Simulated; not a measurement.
**C₂H₅OSi radical: a spread of methods and bases**

Aim: run C₂H₅OSi radical under a spread of inputs, and see what each costs and gives.

Computed with an electronic-structure code, Gaussian basis. Level: the settings change from run to run.

**1. The molecule**

An earlier PBE0-D4 in a triple-zeta def2 set relaxation fixed the geometry.

SMILES `C=C[SiH]O`, 9 atoms, charge 0, spin multiplicity 2.

Atoms are counted from 1 here; the program's logs count them from 0.

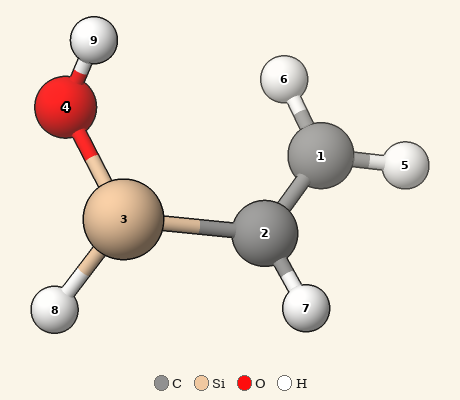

The geometry (carbon grey, silicon light orange, oxygen red, hydrogen white); atoms are numbered from 1 in the order of the file.

**2. PBE0-DH/def2-TZVPD**

This run has charge -1, multiplicity 1, high accuracy, the search for lower states set to full.

Input file in.yaml:

```yaml
crystal:
  periodic: [false, false, false]
  atoms:
    - {symbol: C, position_ang: [-0.108203, 1.177349, -0.835405]}
    - {symbol: C, position_ang: [0.605626, 0.054938, -0.712574]}
    - {symbol: Si, position_ang: [0.443534, -1.132038, 0.689959]}
    - {symbol: O, position_ang: [-0.838208, -0.801194, 1.678172]}
    - {symbol: H, position_ang: [0.052839, 1.879432, -1.648142]}
    - {symbol: H, position_ang: [-0.898683, 1.432006, -0.135113]}
    - {symbol: H, position_ang: [1.384833, -0.144995, -1.447569]}
    - {symbol: H, position_ang: [0.260142, -2.531926, 0.222670]}
    - {symbol: H, position_ang: [-0.813381, 0.020227, 2.171003]}
basis:
  gaussian: {orbitals: def2-TZVPD}
total_charge: -1
hamiltonian: {xc: {name: PBE0-DH}}
accuracy: high
scf: {lower_state_search: full}
output: {forces: true}
```

Launch:

```
> dft run in.yaml --threads 4 --pin off --events-out ev --progress --plain --max-ram 10444MiB
```

The log of the run:

```text
Functional definition: PBE0-DH
  name "PBE0-DH"
  cite "Brémond & Adamo, J. Chem. Phys. 135, 024106 (2011) doi:10.1063/1.3604569"
  cite "Perdew, Burke & Ernzerhof, Phys. Rev. Lett. 77, 3865 (1996) doi:10.1103/PhysRevLett.77.3865"
  parameter a = 1/2
  parameter c = 1/8
  exchange = (1 - a)*pbe_x + a*exact_x
  correlation = (1 - c)*pbe_c + c*(mp2_os + mp2_ss)
3364 factors; integrals over basis functions are off by at most 3.4e-9 eV
mean field evaluation 1: about -12066.6202 eV, gradient 3.6e1 eV
mean field evaluation 2: about -12066.8882 eV, gradient 3.6e1 eV
mean field evaluation 4: about -12070.0706 eV, gradient 3.1e0 eV
mean field evaluation 8: about -12070.1213 eV, gradient 5.6e-1 eV
mean field evaluation 16: about -12070.1230 eV, gradient 2.9e-3 eV
mean field evaluation 32: about -12070.1230 eV, gradient 4.6e-8 eV
mean field -12070.12299359 eV, -443.5688385911 hartree, gradient 4.6e-8 eV, S^2 0.000000; 0 other end points of the search recorded, 0 dependent functions left out
8 core orbitals not correlated: weight in the atoms' cores, before any rotation towards them, 1.000 or more for the frozen orbitals, at most 0.000 for the correlated occupied ones
reference -12070.12299583 eV, -443.5688386736 hartree; 12, 12 occupied and 182, 182 virtual orbitals, 3364 factors
second order -23.42648057 eV of doubles, -0.00000000 eV of singles
the calculation of the forces begins
Total energy: -12073.05130590 eV, -443.6764520839 hartree
Atom 0 at    -0.108203     1.177349    -0.835405 Å, force    -0.216322     0.786534    -0.374569 eV/Å
Atom 1 at     0.605626     0.054938    -0.712574 Å, force    -0.777402    -0.956664    -0.173397 eV/Å
Atom 2 at     0.443534    -1.132038     0.689959 Å, force     3.059612     0.082594     0.755534 eV/Å
Atom 3 at    -0.838208    -0.801194     1.678172 Å, force    -1.867350     0.480244     0.464297 eV/Å
Atom 4 at     0.052839     1.879432    -1.648142 Å, force     0.085004     0.164047     0.120081 eV/Å
Atom 5 at    -0.898683     1.432006    -0.135113 Å, force    -0.009626    -0.049009    -0.061598 eV/Å
Atom 6 at     1.384833    -0.144995    -1.447569 Å, force    -0.008276    -0.009843     0.052717 eV/Å
Atom 7 at     0.260142    -2.531926     0.222670 Å, force    -0.568384    -0.080246    -0.500460 eV/Å
Atom 8 at    -0.813381     0.020227     2.171003 Å, force     0.302745    -0.417657    -0.282606 eV/Å
Dipole moment:    -0.536504     0.512514    -0.237192 e Å
```

Wall time 32 s (4 threads of Arm Neoverse V2, shared host); peak memory 1.1 GiB.

Largest force 3.153 eV/Å.

**3. SPW92/x2c-TZVPPall**

Set apart from the defaults: atoms shaken by 0.15 Å, the search for lower states set to light.

Input file in.yaml:

```yaml
crystal:
  periodic: [false, false, false]
  atoms:
    - {symbol: C, position_ang: [-0.179823, 1.208630, -0.949633]}
    - {symbol: C, position_ang: [0.695927, 0.149630, -0.698335]}
    - {symbol: Si, position_ang: [0.372864, -0.845275, 0.719926]}
    - {symbol: O, position_ang: [-0.868280, -0.764868, 1.786363]}
    - {symbol: H, position_ang: [0.358425, 1.794178, -1.631468]}
    - {symbol: H, position_ang: [-0.716347, 1.627148, -0.065435]}
    - {symbol: H, position_ang: [1.544375, -0.091065, -1.912191]}
    - {symbol: H, position_ang: [0.354370, -2.623749, 0.365243]}
    - {symbol: H, position_ang: [-0.731219, -0.112486, 2.232366]}
basis:
  gaussian: {orbitals: x2c-TZVPPall}
magnetization: {spin_polarized: true, initial_magnetization: 1}
hamiltonian: {xc: {name: SPW92}}
scf: {lower_state_search: light}
output: {forces: true}
```

The command is unchanged.

The log of the run:

```text
Functional definition: SPW92
  name "SPW92"
  cite "Dirac, Proc. Camb. Phil. Soc. 26, 376 (1930) doi:10.1017/S0305004100016108"
  cite "Slater, Phys. Rev. 81, 385 (1951) doi:10.1103/PhysRev.81.385"
  cite "Perdew & Wang, Phys. Rev. B 45, 13244 (1992) doi:10.1103/PhysRevB.45.13244"
  exchange = slater_x
  correlation = pw_c
1108 factors; their error is unknown
mean field evaluation 1: about -12005.3631 eV, gradient 7.2e1 eV
mean field evaluation 2: about -11853.5402 eV, gradient 1.5e2 eV
mean field evaluation 4: about -12018.2238 eV, gradient 4.2e1 eV
mean field evaluation 8: about -12029.2164 eV, gradient 5.3e-1 eV
mean field evaluation 16: about -12029.1895 eV, gradient 3.4e-3 eV
mean field -12029.18952815 eV, -442.0645614820 hartree, gradient 6.3e-5 eV, S^2 0.753696; 1 other end points of the search recorded, 0 dependent functions left out
the calculation of the forces begins
reference -12029.18956578 eV, -442.0645628647 hartree; 20, 19 occupied and 185, 186 virtual orbitals, 1108 factors
Total energy: -12029.18956578 eV, -442.0645628647 hartree
Relativity: scalar
Atom 0 at    -0.179823     1.208630    -0.949633 Å, force     2.402346    -1.604923     2.418139 eV/Å
Atom 1 at     0.695927     0.149630    -0.698335 Å, force    -0.380718     0.727664    -4.546252 eV/Å
Atom 2 at     0.372864    -0.845275     0.719926 Å, force     1.300742    -4.988671    -0.125220 eV/Å
Atom 3 at    -0.868280    -0.764868     1.786363 Å, force    -2.432226   -11.517682    -9.043065 eV/Å
Atom 4 at     0.358425     1.794178    -1.631468 Å, force    -0.479127     1.844327    -1.589463 eV/Å
Atom 5 at    -0.716347     1.627148    -0.065435 Å, force    -0.237729    -0.114007    -0.894855 eV/Å
Atom 6 at     1.544375    -0.091065    -1.912191 Å, force    -2.233051     0.334691     4.064269 eV/Å
Atom 7 at     0.354370    -2.623749     0.365243 Å, force     0.177333     2.665338     0.424345 eV/Å
Atom 8 at    -0.731219    -0.112486     2.232366 Å, force     1.882429    12.653263     9.292104 eV/Å
Dipole moment:     0.103523     0.402807     0.041585 e Å
```

It took 1.8 s on 4 threads of Arm Neoverse V2, shared host; peak memory 0.26 GiB.

Largest force 15.811 eV/Å, dipole 2.01 D, ⟨S²⟩ 0.754.

**4. PBE0/aug-pcseg-2**

Options: atoms shaken by 0.15 Å, D4 dispersion.

Input file in.yaml:

```yaml
crystal:
  periodic: [false, false, false]
  atoms:
    - {symbol: C, position_ang: [-0.281512, 1.007478, -0.768262]}
    - {symbol: C, position_ang: [0.791301, -0.218003, -0.958716]}
    - {symbol: Si, position_ang: [0.481963, -0.884739, 0.668930]}
    - {symbol: O, position_ang: [-1.089840, -0.811666, 1.675944]}
    - {symbol: H, position_ang: [-0.041689, 2.009872, -1.820052]}
    - {symbol: H, position_ang: [-0.871050, 1.441411, -0.228411]}
    - {symbol: H, position_ang: [1.457264, -0.105593, -1.434792]}
    - {symbol: H, position_ang: [0.241568, -2.608200, 0.245285]}
    - {symbol: H, position_ang: [-0.817168, -0.194064, 2.086336]}
basis:
  gaussian: {orbitals: aug-pcseg-2}
magnetization: {spin_polarized: true, initial_magnetization: 1}
hamiltonian: {xc: {name: PBE0}, dispersion: d4}
```

Launched as before.

The log of the run:

```text
Functional definition: PBE0
  name "PBE0"
  cite "Adamo & Barone, J. Chem. Phys. 110, 6158 (1999) doi:10.1063/1.478522"
  cite "Perdew, Burke & Ernzerhof, Phys. Rev. Lett. 77, 3865 (1996) doi:10.1103/PhysRevLett.77.3865"
  parent pbe
  parameter a = 0.25
  parameter kappa = 0.804
  parameter beta = 0.06672455060314922
  exchange = (1 - a)*pbe_x(kappa = kappa, mu = beta*pi^2/3) + a*exact_x
  correlation = pbe_c(beta = beta)
1250 factors; their error is unknown
mean field evaluation 1: about -12046.7096 eV, gradient 6.0e1 eV
mean field evaluation 2: about -12000.1590 eV, gradient 1.1e2 eV
mean field evaluation 4: about -12062.5887 eV, gradient 1.5e1 eV
mean field evaluation 8: about -12064.0903 eV, gradient 5.4e-1 eV
mean field evaluation 16: about -12064.1293 eV, gradient 6.0e-3 eV
mean field -12064.12928259 eV, -443.3485737747 hartree, gradient 4.1e-5 eV, S^2 0.904354; 0 other end points of the search recorded, 0 dependent functions left out
reference -12064.12933517 eV, -443.3485757068 hartree; 20, 19 occupied and 283, 284 virtual orbitals, 1250 factors
Total energy: -12064.28464166 eV, -443.3542831153 hartree
```

Wall time 8.5 s (4 threads of Arm Neoverse V2, shared host); peak memory 1 GiB.

⟨S²⟩ 0.904. The spin excess of 0.15 shows a contaminated determinant.

**5. HSE06/cc-pVTZ**

Set apart from the defaults: a point charge of -1.00 e beside it, D3(BJ) with three-body dispersion.

Input file in.yaml:

```yaml
crystal:
  periodic: [false, false, false]
  atoms:
    - {symbol: C, position_ang: [-0.108203, 1.177349, -0.835405]}
    - {symbol: C, position_ang: [0.605626, 0.054938, -0.712574]}
    - {symbol: Si, position_ang: [0.443534, -1.132038, 0.689959]}
    - {symbol: O, position_ang: [-0.838208, -0.801194, 1.678172]}
    - {symbol: H, position_ang: [0.052839, 1.879432, -1.648142]}
    - {symbol: H, position_ang: [-0.898683, 1.432006, -0.135113]}
    - {symbol: H, position_ang: [1.384833, -0.144995, -1.447569]}
    - {symbol: H, position_ang: [0.260142, -2.531926, 0.222670]}
    - {symbol: H, position_ang: [-0.813381, 0.020227, 2.171003]}
basis:
  gaussian: {orbitals: cc-pVTZ, point_charges: [{charge: -1.00, position_ang: [5.146, 0.317, -0.811]}]}
magnetization: {spin_polarized: true, initial_magnetization: 1}
hamiltonian: {xc: {name: HSE06}, dispersion: d3bjatm}
output: {forces: true}
```

Launched as before.

The log of the run:

```text
Functional definition: HSE06
  name "HSE06"
  cite "Heyd, Scuseria & Ernzerhof, J. Chem. Phys. 118, 8207 (2003) doi:10.1063/1.1564060"
  cite "Krukau, Vydrov, Izmaylov & Scuseria, J. Chem. Phys. 125, 224106 (2006) doi:10.1063/1.2404663"
  cite "Heyd & Scuseria, J. Chem. Phys. 120, 7274 (2004) doi:10.1063/1.1668634"
  cite "Ernzerhof & Perdew, J. Chem. Phys. 109, 3313 (1998) doi:10.1063/1.476928"
  cite "Perdew, Burke & Ernzerhof, Phys. Rev. Lett. 77, 3865 (1996) doi:10.1103/PhysRevLett.77.3865"
  parent pbe
  parameter a = 0.25
  parameter omega = 0.11/bohr
  # The whole range is PBE's own exchange, as in plane waves. The composition of these papers is wPBEh.
  exchange = pbe_x - a*pbe_x_sr(omega) + a*exact_x_sr(omega)
  correlation = pbe_c
1097 factors; their error is unknown
101 factors; integrals over basis functions are off by at most 5.3e-7 eV
mean field evaluation 1: about -12057.8242 eV, gradient 5.6e1 eV
mean field evaluation 2: about -12014.8131 eV, gradient 9.9e1 eV
mean field evaluation 4: about -12071.5631 eV, gradient 1.4e1 eV
mean field evaluation 8: about -12072.6745 eV, gradient 2.3e-1 eV
mean field evaluation 16: about -12072.6999 eV, gradient 5.8e-4 eV
mean field -12072.69991865 eV, -443.6635388403 hartree, gradient 1.4e-5 eV, S^2 0.757701; 0 other end points of the search recorded, 0 dependent functions left out
the calculation of the forces begins
reference -12072.69995629 eV, -443.6635402238 hartree; 20, 19 occupied and 174, 175 virtual orbitals, 1097 factors
Total energy: -12072.82156147 eV, -443.6680091318 hartree
Atom 0 at    -0.108203     1.177349    -0.835405 Å, force    -0.061636    -0.059994    -0.004980 eV/Å
Atom 1 at     0.605626     0.054938    -0.712574 Å, force    -0.028467     0.037390    -0.204813 eV/Å
Atom 2 at     0.443534    -1.132038     0.689959 Å, force     0.633020     0.055365    -0.196797 eV/Å
Atom 3 at    -0.838208    -0.801194     1.678172 Å, force    -0.578829     0.114645     0.371678 eV/Å
Atom 4 at     0.052839     1.879432    -1.648142 Å, force     0.042404    -0.008188     0.020771 eV/Å
Atom 5 at    -0.898683     1.432006    -0.135113 Å, force    -0.007445     0.018144     0.038362 eV/Å
Atom 6 at     1.384833    -0.144995    -1.447569 Å, force     0.077508     0.036289     0.130460 eV/Å
Atom 7 at     0.260142    -2.531926     0.222670 Å, force    -0.094671    -0.096784    -0.021730 eV/Å
Atom 8 at    -0.813381     0.020227     2.171003 Å, force     0.087606    -0.081015    -0.108469 eV/Å
Dipole moment:     0.305611     0.317396    -0.060957 e Å
```

It took 3.5 s on 4 threads of Arm Neoverse V2, shared host; peak memory 0.51 GiB.

Largest force 0.697 eV/Å, dipole 2.14 D, ⟨S²⟩ 0.758.

**6. revPBE/def2-mTZVPP**

This run has charge +1, multiplicity 1, atoms shaken by 0.03 Å.

Input file in.yaml:

```yaml
crystal:
  periodic: [false, false, false]
  atoms:
    - {symbol: C, position_ang: [-0.077044, 1.148080, -0.823392]}
    - {symbol: C, position_ang: [0.586106, 0.044948, -0.697850]}
    - {symbol: Si, position_ang: [0.445657, -1.090991, 0.677406]}
    - {symbol: O, position_ang: [-0.830949, -0.802880, 1.644543]}
    - {symbol: H, position_ang: [0.092113, 1.873244, -1.697335]}
    - {symbol: H, position_ang: [-0.876394, 1.458629, -0.115230]}
    - {symbol: H, position_ang: [1.420831, -0.130202, -1.447175]}
    - {symbol: H, position_ang: [0.272705, -2.613459, 0.229321]}
    - {symbol: H, position_ang: [-0.801859, 0.037699, 2.178564]}
basis:
  gaussian: {orbitals: def2-mTZVPP}
total_charge: 1
hamiltonian: {xc: {name: revPBE}}
output: {forces: true}
```

Launched as before.

The log of the run:

```text
Functional definition: revPBE
  name "revPBE"
  cite "Zhang & Yang, Phys. Rev. Lett. 80, 890 (1998) doi:10.1103/PhysRevLett.80.890"
  cite "Perdew, Burke & Ernzerhof, Phys. Rev. Lett. 77, 3865 (1996) doi:10.1103/PhysRevLett.77.3865"
  parameter kappa = 1.245
  parameter beta = 0.06672455060314922
  exchange = pbe_x(kappa = kappa, mu = beta*pi^2/3)
  correlation = pbe_c(beta = beta)
1053 factors; their error is unknown
mean field evaluation 1: about -12044.5619 eV, gradient 1.1e2 eV
mean field evaluation 2: about -11914.4476 eV, gradient 2.3e2 eV
mean field evaluation 4: about -12066.4868 eV, gradient 4.2e1 eV
mean field evaluation 8: about -12070.3482 eV, gradient 5.1e-1 eV
mean field evaluation 16: about -12070.3288 eV, gradient 1.2e-4 eV
mean field -12070.32882913 eV, -443.5764029077 hartree, gradient 2.5e-5 eV, S^2 0.000000; 0 other end points of the search recorded, 0 dependent functions left out
the calculation of the forces begins
reference -12070.32887254 eV, -443.5764045032 hartree; 19, 19 occupied and 95, 95 virtual orbitals, 1053 factors
Total energy: -12070.32887254 eV, -443.5764045032 hartree
Atom 0 at    -0.077044     1.148080    -0.823392 Å, force    -2.474323     4.346832    -0.797120 eV/Å
Atom 1 at     0.586106     0.044948    -0.697850 Å, force     4.353347    -2.037250    -1.014002 eV/Å
Atom 2 at     0.445657    -1.090991     0.677406 Å, force    -2.454071    -2.593701    -1.476459 eV/Å
Atom 3 at    -0.830949    -0.802880     1.644543 Å, force     0.875282     0.914029     1.404331 eV/Å
Atom 4 at     0.092113     1.873244    -1.697335 Å, force    -0.380188    -1.095458     0.959159 eV/Å
Atom 5 at    -0.876394     1.458629    -0.115230 Å, force     0.437470     0.033172    -0.304903 eV/Å
Atom 6 at     1.420831    -0.130202    -1.447175 Å, force    -0.731677    -0.147015     0.731524 eV/Å
Atom 7 at     0.272705    -2.613459     0.229321 Å, force     0.883078     1.183266     0.824276 eV/Å
Atom 8 at    -0.801859     0.037699     2.178564 Å, force    -0.508917    -0.603875    -0.326807 eV/Å
Dipole moment:     0.388177     0.189715     0.108463 e Å
```

Wall time 0.8 s (4 threads of Arm Neoverse V2, shared host).

Largest force 5.065 eV/Å.

**7. B2PLYP/cc-pVDZ**

Input file in.yaml:

```yaml
crystal:
  periodic: [false, false, false]
  atoms:
    - {symbol: C, position_ang: [-0.108203, 1.177349, -0.835405]}
    - {symbol: C, position_ang: [0.605626, 0.054938, -0.712574]}
    - {symbol: Si, position_ang: [0.443534, -1.132038, 0.689959]}
    - {symbol: O, position_ang: [-0.838208, -0.801194, 1.678172]}
    - {symbol: H, position_ang: [0.052839, 1.879432, -1.648142]}
    - {symbol: H, position_ang: [-0.898683, 1.432006, -0.135113]}
    - {symbol: H, position_ang: [1.384833, -0.144995, -1.447569]}
    - {symbol: H, position_ang: [0.260142, -2.531926, 0.222670]}
    - {symbol: H, position_ang: [-0.813381, 0.020227, 2.171003]}
basis:
  gaussian: {orbitals: cc-pVDZ}
magnetization: {spin_polarized: true, initial_magnetization: 1}
hamiltonian: {xc: {name: B2PLYP}}
output: {forces: true}
```

Launched as before.

The log of the run:

```text
Functional definition: B2PLYP
  name "B2PLYP"
  cite "Grimme, J. Chem. Phys. 124, 034108 (2006) doi:10.1063/1.2148954"
  cite "Becke, Phys. Rev. A 38, 3098 (1988) doi:10.1103/PhysRevA.38.3098"
  cite "Lee, Yang & Parr, Phys. Rev. B 37, 785 (1988) doi:10.1103/PhysRevB.37.785"
  parameter a = 0.53
  parameter c = 0.27
  exchange = (1 - a)*b88_x + a*exact_x
  correlation = (1 - c)*lyp_c + c*(mp2_os + mp2_ss)
792 factors; integrals over basis functions are off by at most 1.1e-3 eV
mean field evaluation 1: about -12059.8736 eV, gradient 3.7e1 eV
mean field evaluation 2: about -12059.9612 eV, gradient 3.7e1 eV
mean field evaluation 4: about -12066.4514 eV, gradient 3.2e0 eV
mean field evaluation 8: about -12066.5792 eV, gradient 5.0e-1 eV
mean field evaluation 16: about -12066.5863 eV, gradient 8.5e-3 eV
mean field -12066.58630703 eV, -443.4388677575 hartree, gradient 5.5e-6 eV, S^2 0.768615; 0 other end points of the search recorded, 0 dependent functions left out
8 core orbitals not correlated: weight in the atoms' cores, before any rotation towards them, 1.000 or more for the frozen orbitals, at most 0.000 for the correlated occupied ones
reference -12066.58645214 eV, -443.4388730902 hartree; 12, 11 occupied and 65, 66 virtual orbitals, 792 factors
second order -17.87201832 eV of doubles, -0.00000000 eV of singles
the calculation of the forces begins
Total energy: -12071.41189709 eV, -443.6162049212 hartree
Atom 0 at    -0.108203     1.177349    -0.835405 Å, force    -0.223091     0.362949    -0.074290 eV/Å
Atom 1 at     0.605626     0.054938    -0.712574 Å, force     0.233800    -0.236564    -0.119132 eV/Å
Atom 2 at     0.443534    -1.132038     0.689959 Å, force     1.059929    -0.479547    -0.304914 eV/Å
Atom 3 at    -0.838208    -0.801194     1.678172 Å, force    -1.095013    -0.041770     0.613188 eV/Å
Atom 4 at     0.052839     1.879432    -1.648142 Å, force     0.041390     0.204965    -0.230825 eV/Å
Atom 5 at    -0.898683     1.432006    -0.135113 Å, force    -0.218675     0.049652     0.221972 eV/Å
Atom 6 at     1.384833    -0.144995    -1.447569 Å, force     0.211859    -0.046820    -0.216862 eV/Å
Atom 7 at     0.260142    -2.531926     0.222670 Å, force    -0.046586    -0.101244    -0.044499 eV/Å
Atom 8 at    -0.813381     0.020227     2.171003 Å, force     0.036387     0.288380     0.155363 eV/Å
Dipole moment:     0.089093     0.328966     0.019080 e Å
```

Run time: 3.8 s. Hardware: 4 threads of Arm Neoverse V2, shared host.

Largest force 1.256 eV/Å, dipole 1.64 D, ⟨S²⟩ 0.769.

**8. BLYP/def2-TZVPD**

Options: atoms shaken by 0.08 Å, a point charge of 0.50 e beside it.

Input file in.yaml:

```yaml
crystal:
  periodic: [false, false, false]
  atoms:
    - {symbol: C, position_ang: [-0.062886, 1.122203, -0.902720]}
    - {symbol: C, position_ang: [0.625926, 0.005821, -0.608330]}
    - {symbol: Si, position_ang: [0.374559, -1.272942, 0.517509]}
    - {symbol: O, position_ang: [-0.961550, -0.826160, 1.744357]}
    - {symbol: H, position_ang: [0.121164, 1.912448, -1.622022]}
    - {symbol: H, position_ang: [-0.944381, 1.479982, -0.028672]}
    - {symbol: H, position_ang: [1.273967, -0.245681, -1.551549]}
    - {symbol: H, position_ang: [0.281426, -2.389929, 0.242859]}
    - {symbol: H, position_ang: [-0.834788, -0.035202, 2.196241]}
basis:
  gaussian: {orbitals: def2-TZVPD, point_charges: [{charge: 0.50, position_ang: [5.772, 0.577, 0.939]}]}
magnetization: {spin_polarized: true, initial_magnetization: 1}
hamiltonian: {xc: {name: BLYP}}
output: {forces: true}
```

Same command.

The log of the run:

```text
Functional definition: BLYP
  name "BLYP"
  cite "Becke, Phys. Rev. A 38, 3098 (1988) doi:10.1103/PhysRevA.38.3098"
  cite "Lee, Yang & Parr, Phys. Rev. B 37, 785 (1988) doi:10.1103/PhysRevB.37.785"
  parameter beta = 0.0042
  parameter a = 0.04918
  parameter b = 0.132
  parameter c = 0.2533
  parameter d = 0.349
  exchange = b88_x(beta = beta)
  correlation = lyp_c(a = a, b = b, c = c, d = d)
1062 factors; their error is unknown
mean field evaluation 1: about -12053.1926 eV, gradient 7.2e1 eV
mean field evaluation 2: about -11870.6233 eV, gradient 1.7e2 eV
mean field evaluation 4: about -12073.5159 eV, gradient 2.4e1 eV
mean field evaluation 8: about -12077.0047 eV, gradient 2.7e-1 eV
mean field evaluation 16: about -12076.9763 eV, gradient 9.0e-4 eV
mean field -12076.97625125 eV, -443.8206911650 hartree, gradient 6.7e-5 eV, S^2 0.756211; 0 other end points of the search recorded, 0 dependent functions left out
the calculation of the forces begins
reference -12076.97662896 eV, -443.8207050454 hartree; 20, 19 occupied and 182, 183 virtual orbitals, 1062 factors
Total energy: -12076.97662896 eV, -443.8207050454 hartree
Atom 0 at    -0.062886     1.122203    -0.902720 Å, force    -3.012241     1.961433     4.064681 eV/Å
Atom 1 at     0.625926     0.005821    -0.608330 Å, force     1.150039     0.661231    -4.956258 eV/Å
Atom 2 at     0.374559    -1.272942     0.517509 Å, force    -1.212902    11.856439     7.427631 eV/Å
Atom 3 at    -0.961550    -0.826160     1.744357 Å, force     1.563709    -3.738882    -3.410324 eV/Å
Atom 4 at     0.121164     1.912448    -1.622022 Å, force     0.190097    -0.315019    -0.400011 eV/Å
Atom 5 at    -0.944381     1.479982    -0.028672 Å, force     2.273790    -0.863041    -2.525338 eV/Å
Atom 6 at     1.273967    -0.245681    -1.551549 Å, force    -0.313022     0.014218     1.692042 eV/Å
Atom 7 at     0.281426    -2.389929     0.242859 Å, force    -1.185836   -12.185960    -3.263516 eV/Å
Atom 8 at    -0.834788    -0.035202     2.196241 Å, force     0.564292     2.613482     1.365980 eV/Å
Dipole moment:     0.088926     0.130260    -0.254888 e Å
```

Wall time 3.3 s (4 threads of Arm Neoverse V2, shared host); peak memory 0.27 GiB.

Largest force 14.043 eV/Å, dipole 1.44 D, ⟨S²⟩ 0.756.

[end of part 1 of 2]
